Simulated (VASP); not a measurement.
## Mg3Sb2: pressure against volume scale, fitted and tested on a withheld row

The database entry behind the starting cell differs from later determinations by our own check (about 0.5 % long), so it need not match the best structure at ambient conditions.

System: Mg3Sb2, 3 Mg and 2 Sb in the cell, space group P-3m1. From the study “Mg3Sb2 with LDA: from relaxation to properties”.

Method: LDA; plane waves and PAW (Mg, Sb) (VASP 6.6.1). Settings shared by all rows: PAW datasets (Mg, Sb), PAW release LDA 64, 6×6×3 k-mesh, ENCUT 400 eV, ISMEAR 1, SIGMA 0.2 eV. Spin-orbit coupling is left out, and with elements this heavy it would split and shift bands near the edges, and it can change the kind of a small gap. No search among competing phases was made, and a listed structure need not be the one stable at ambient conditions. All values are for a static lattice at zero temperature.

Results; the value marked ? is withheld:

```csv
volume scale,pressure (GPa)
0.94,3.511
0.96,2.197
0.98,1.018
1,-0.044
1.02,-1.003
1.04,-1.870
1.06,?
```

Choose a law, fit it, and give the withheld pressure (volume scale = 1.06).

**Law.** The bulk modulus is B = −dP/d ln V, and it changes with volume, so the pressure is fitted as a parabola in u = ln(V/1). In symbols, P = c0 + c1 u + c2 u², with pressure in GPa.

**Fit.** Least squares on 6 rows gives c0 = -0.047707, c1 = -50.6634 and c2 = 109.66.

```csv
volume scale,u,computed,fit,computed − fit
0.94,-0.061875,3.511,3.5070,0.0040
0.96,-0.040822,2.197,2.2032,-0.0062
0.98,-0.020203,1.018,1.0206,-0.0026
1,0,-0.044,-0.0477,0.0037
1.02,0.019803,-1.003,-1.0080,0.0050
1.04,0.039221,-1.870,-1.8661,-0.0039
```

At V = 1, where u = 0, the slope gives B = −dP/d ln V = 50.7 GPa. The fit crosses zero pressure at u = -9.4e-4, V = 0.9991.

Shape and fractional positions are held, so this modulus can lie above that of a cell free to relax.

**Prediction.** At volume scale = 1.06, u = 0.058269, so the law predicts -2.6275 GPa. The computed value is -2.654 GPa, 0.0265 below the prediction (1.0 % of it). The row lies beyond the fitted rows, so this is an extrapolation. The miss is 6 times the rms residual of the fit, 0.0044.

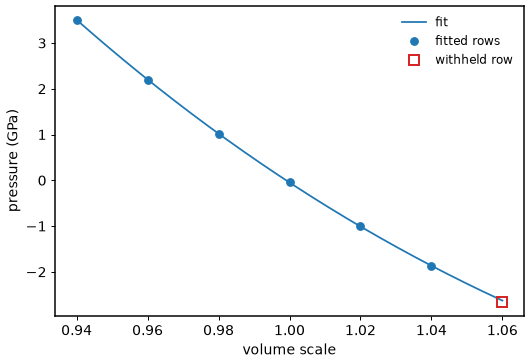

The rows, the fitted law and the withheld row.

Wall times in the study that this comes from, which may hold more runs than are used here (VASP, SCF, LDA, Mg3Sb2, 5 atoms, k-mesh 6×6×3, cutoff 400 eV): 7 runs, 7.2 to 7.8 s each, on 4 MPI ranks of Intel Xeon Platinum 8259CL at 2.50GHz (Skylake/Cascade Lake), shared host.

[Lines on the potential files, build, host, timing and source positions are cut from VASP's logs without a mark.]

[Logs are printed without paths, hosts, clocks, repeated set-up lines and the standing remarks that a program may print on its own settings, such as how far it seeks lower states.]

[Hosts, paths, dates, database ids (printed as entryN), source tags and the programs' standing remarks are cut or masked in the printed files.]

[A measured line is paired with the nearest computed mode of its activity, which favours agreement.]

[In band tables of VASP the shares of atoms and orbitals are scaled to a sum of 1 inside the atoms' spheres.]
